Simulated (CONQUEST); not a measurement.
GaAs: converge calculation

System: GaAs (P1, 4 atoms in the cell).
Method: Kohn-Sham DFT of a periodic cell, PBE, PseudoDojo NC PBE, no spin polarisation (CONQUEST 1.3).

The structure derives from an entry of the Crystallography Open Database. It belongs to a series of runs on one base structure; here: multisite_range = 10.

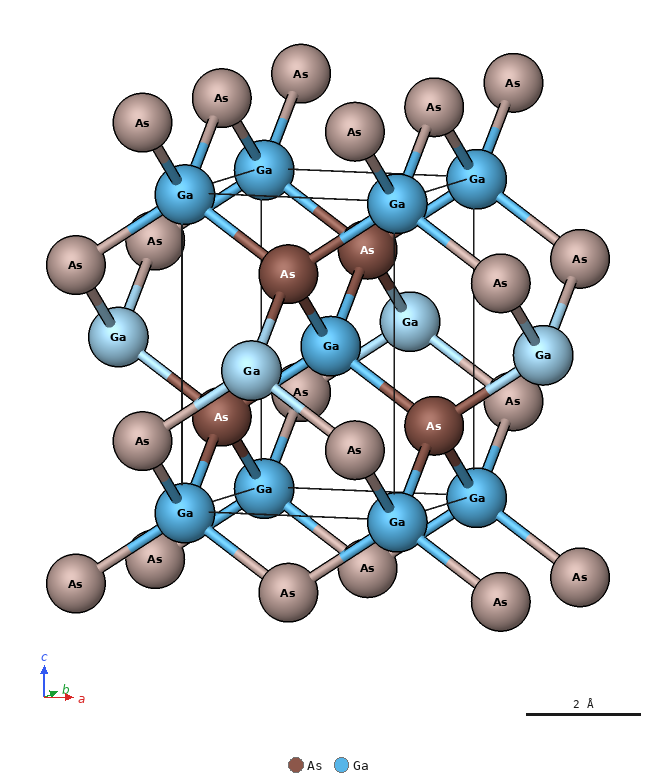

Fig. 1: The input geometry (ball-and-stick view of the cell of the calculation, seen slightly off an axis; neighbours outside the cell are drawn fainter). Near neighbours in the crystal (not all of them lie inside the picture): As has 4 Ga at 2.36 to 2.66 Å; Ga has 4 As at 2.36 to 2.66 Å.

### Input file
```
IO.Title GaAs
IO.Coordinates coords.dat
IO.FractionalAtomicCoords T
IO.Iprint 2
IO.Iprint_init 1
General.NumberOfSpecies 2
General.PseudopotentialType hamann
AtomMove.TypeOfRun static
AtomMove.FullStress T
Grid.GridCutoff 120
DM.SolutionMethod diagon
Diag.MPMesh T
Diag.GammaCentred T
Diag.MPMeshX 5
Diag.MPMeshY 5
Diag.MPMeshZ 4
Diag.kT 0.00183747
minE.SCTolerance 1e-6
Basis.MultisiteSF T
Multisite.LFD T
Multisite.Smear T
SC.MaxIters 100
IO.AtomChargeOutput T
%block ChemicalSpeciesLabel
1 74.920 As
2 69.720 Ga
%endblock
%block As
Atom.NumberOfSupports 9
Atom.MultisiteRange 10
Atom.LFDRange 10
%endblock
%block Ga
Atom.NumberOfSupports 9
Atom.MultisiteRange 10
Atom.LFDRange 10
%endblock
```

Hardware: 1 thread of Intel Xeon @ 2.60GHz (Ice Lake), 24 GiB of memory available, shared host.

Command:
```bash
OMP_NUM_THREADS=1 Conquest
```

### The program's output
```
Simulation cell dimensions:     7.5547 a0 x     7.5547 a0 x    10.6839 a0

      Atomic coordinates (a0)
         Atom         X         Y         Z  Species
            1    0.0269    3.7180    2.7594        1
            2    3.8042    7.4953    8.1014        1
            3    3.7725    4.0670    5.2370        2
            4    7.5499    0.2896   10.5790        2

         Monkhorst-Pack mesh:   5 x   5 x   4 gamma-centred
        This calculation includes non-local pseudopotentials,
         with a maximum core radius of      8.05697590

    Job title: GaAs
    Job to be run: static calculation

    Ground state search:
      Support functions represented with PAO basis
      Multi-site SFs used with local filter diagonalisation
      Non-spin-polarised electrons
      Solving for the K matrix using diagonalisation
      Using Fermi-Dirac smearing

    Integration grid size:     40 x   40 x   60

    Integration grid spacing:  0.189 a0 x 0.189 a0 x 0.178 a0

    Number of species:  2
    --------------------------------------------------------
    |   #  mass (au)  Charge (e)  SF Rad (a0)  NSF  Label  |
    --------------------------------------------------------
    |   1     74.920      15.000       16.962    9  As     |
    |   2     69.720      13.000       18.057    9  Ga     |
    --------------------------------------------------------

          PAOs are contracted to multi-site support functions
          SCF tolerance:                 0.00000100
          SCF iterations:               100

    The functional used will be GGA PBE96

           radial cut-off to be used is taken to be max PAO cut-off radius for this species:    6.962356

           greatest ang. mom. for making density from PAOs:  2

           radial cut-off to be used is taken to be max PAO cut-off radius for this species:    8.056976

           greatest ang. mom. for making density from PAOs:  2
    Minimum blocs/proc is     1500. Maximum blocs/proc is     1500
    set_atom_dens: In set_atomic_density, electrons :      56.000000000000
 matrix_size & matrix_size_padH =           36          36
    Init_SFcoeff: Time for making initial multi-site SF coeffficients:         640.64359900 ms

    Screened ion int: energy:    -285.308745731276 Ha

    new_SC_potl: Starting.  Tolerance:  0.10000E-05

    PulayMixSC: Starting Pulay mixing, A_up =  0.500 A_dn =  0.500
    PulayMixSC: Spin non-polarised calculation.
    Init_SFcoeff: Time for making initial multi-site SF coeffficients:         638.47136000 ms
          Harris-Foulkes Energy            :      -365.087814884957083 Ha
          GroundState Energy (E-(1/2)TS)   :      -365.087818033860856 Ha
          Free Energy (E-TS)               :      -365.087821182764571 Ha
          DFT Total Energy                 :      -365.054766731777420 Ha
          Total number of electrons        :        56.000000000000107
    PulayMixSC: Pulay iteration     1 residual:              0.17609E-02
    Init_SFcoeff: Time for making initial multi-site SF coeffficients:         629.82995900 ms
          Harris-Foulkes Energy            :      -365.070992770422492 Ha
          GroundState Energy (E-(1/2)TS)   :      -365.071017122925184 Ha
          Free Energy (E-TS)               :      -365.071041475427876 Ha
          DFT Total Energy                 :      -365.069915429911134 Ha
          Total number of electrons        :        56.000024997064074
    PulayMixSC: Pulay iteration     2 residual:              0.62860E-03
    Init_SFcoeff: Time for making initial multi-site SF coeffficients:         635.71966200 ms
          Harris-Foulkes Energy            :      -365.070210856013830 Ha
          GroundState Energy (E-(1/2)TS)   :      -365.070235233085498 Ha
          Free Energy (E-TS)               :      -365.070259610157109 Ha
          DFT Total Energy                 :      -365.070152313381527 Ha
          Total number of electrons        :        56.000040807758140
    PulayMixSC: Pulay iteration     3 residual:              0.21599E-03
    Init_SFcoeff: Time for making initial multi-site SF coeffficients:         636.74930400 ms
          Harris-Foulkes Energy            :      -365.070169320753621 Ha
          GroundState Energy (E-(1/2)TS)   :      -365.070193972007019 Ha
          Free Energy (E-TS)               :      -365.070218623260416 Ha
          DFT Total Energy                 :      -365.070168122303187 Ha
          Total number of electrons        :        56.000048756193777
    PulayMixSC: Pulay iteration     4 residual:              0.37547E-04
    Init_SFcoeff: Time for making initial multi-site SF coeffficients:         635.30375400 ms
          Harris-Foulkes Energy            :      -365.070168342589625 Ha
          GroundState Energy (E-(1/2)TS)   :      -365.070192840196739 Ha
          Free Energy (E-TS)               :      -365.070217337803854 Ha
          DFT Total Energy                 :      -365.070168316521801 Ha
          Total number of electrons        :        56.000049071563822
    PulayMixSC: Pulay iteration     5 residual:              0.50674E-05
    Init_SFcoeff: Time for making initial multi-site SF coeffficients:         632.98760900 ms
          Harris-Foulkes Energy            :      -365.070167893182429 Ha
          GroundState Energy (E-(1/2)TS)   :      -365.070192399747725 Ha
          Free Energy (E-TS)               :      -365.070216906313021 Ha
          DFT Total Energy                 :      -365.070167892106326 Ha
          Total number of electrons        :        56.000050455573799
    PulayMixSC: Pulay iteration     6 residual:              0.44308E-06
    PulayMixSC: Reached SCF tolerance of  0.44308E-06 after      6 iterations
      | Number of electrons      =        56.000050
      |* band energy as 2Tr[K.H] =       -50.176924123706613 Ha
      |  screened ion-ion energy =      -285.308745731275735 Ha
      |  Ha correction           =         0.728479377680330 Ha
      |  XC correction           =       -30.312979915156678 Ha
      | GS Energy as E-(1/2)TS   =      -365.070192399747725 Ha
      | Free Energy as E-TS      =      -365.070216906313021 Ha
      |* Harris-Foulkes energy   =      -365.070167893182429 Ha
      |* DFT total energy        =      -365.070167892106326 Ha
      |  estimated accuracy      =        -0.000000001076103 Ha

    force: Forces on atoms (Ha/a0)
    force:  Atom   X              Y              Z
    force:     1  -0.0038766507   0.0261985323  -0.0109840263
    force:     2  -0.0038766507   0.0261985323  -0.0109840263
    force:     3   0.0040530434  -0.0261571732   0.0109874312
    force:     4   0.0040530434  -0.0261571732   0.0109874312

    force: Maximum force :        0.02619853(Ha/a0) on atom         1 in y direction
    force: Force Residual:        0.02866521 Ha/a0
    force: Total stress:         -7.18729533    -0.12336708    -0.59860307 GPa
                            -0.12265949    -3.57092108    -3.96868642
                            -0.59934090    -3.97028364    -5.20409388
    force: Average pressure:      5.32077010 GPa

    force: Finished force
    get_E_and_F: Change in energy during last step of electronic optimisation:  0.44941E-06

    BIBLIOGRAPHY: Please consider citing the following references in the conquest.bib file

    CONQUEST:         Bowler2002pt, Miyazaki2004, Nakata2020
    Basis:            Bowler2019, Nakata2014, Nakata2015
    DM:               Bowler:2006xr
    Pseudopotentials: Hamann2013, Bowler2019
    XC functional:    Perdew1996
```

### File coords.dat
```
    7.5546896704     0.0000000000     0.0000000000
    0.0000000000     7.5546896704     0.0000000000
    0.0000000000     0.0000000000    10.6839445908
4
  0.0035570000   0.4921410000   0.2582790000 1 T T T
  0.5035570000   0.9921410000   0.7582790000 1 T T T
  0.4993630000   0.5383380000   0.4901770000 2 T T T
  0.9993630000   0.0383380000   0.9901770000 2 T T T
```

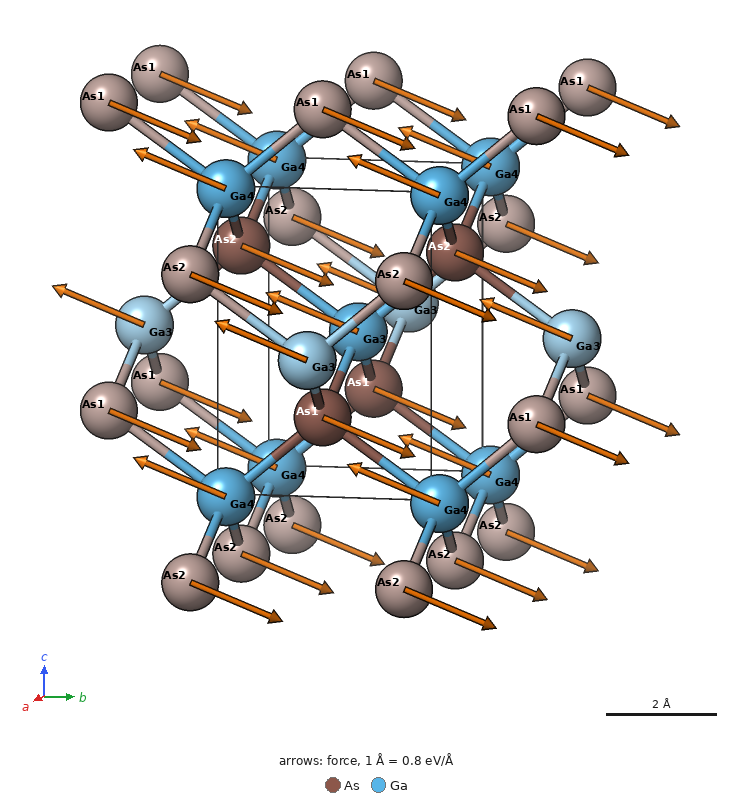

Fig. 2: Forces on the atoms as orange arrows (ball-and-stick view of the cell of the calculation, seen slightly off an axis; neighbours outside the cell are drawn fainter; atoms are numbered from 1 in the order of the input). The largest act on As1, As2 (1.47 eV/Å); Ga3, Ga4 (1.47 eV/Å). The geometry is not a stationary point of this energy.

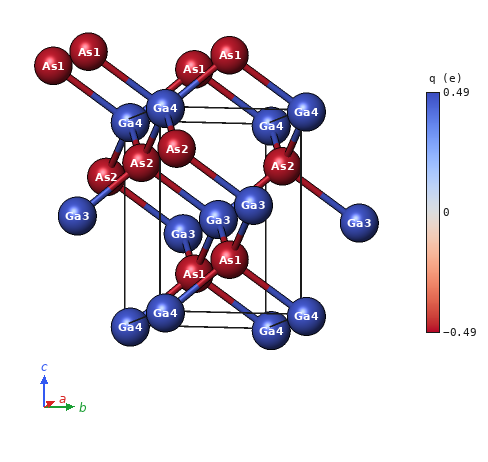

Fig. 3: Mulliken charges, as the colour of each atom (ball-and-stick view of the cell of the calculation, seen at an oblique angle; bonded neighbours outside the cell are drawn too; atoms are numbered from 1 in the order of the input). By element: As −0.47 and Ga +0.47 e.

### Key numbers

```json
{"quantity": "outcome", "value": "converged"}
{"quantity": "space group (tolerance 0.01 Å)", "value": "P1 (1)"}
{"quantity": "electrons treated", "value": "56"}
{"quantity": "free energy", "value": "−9934.0667 eV"}
{"quantity": "Fermi energy of the self-consistent step", "value": "−4.256 eV"}
{"quantity": "gap on the k-point mesh", "value": "0.06 eV"}
{"quantity": "pressure", "value": "5.32 GPa"}
{"quantity": "largest force (length of the vector)", "value": "1.474 eV/Å"}
{"quantity": "wall time", "value": "91 s"}
{"quantity": "peak memory", "value": "0.96 GiB"}
```
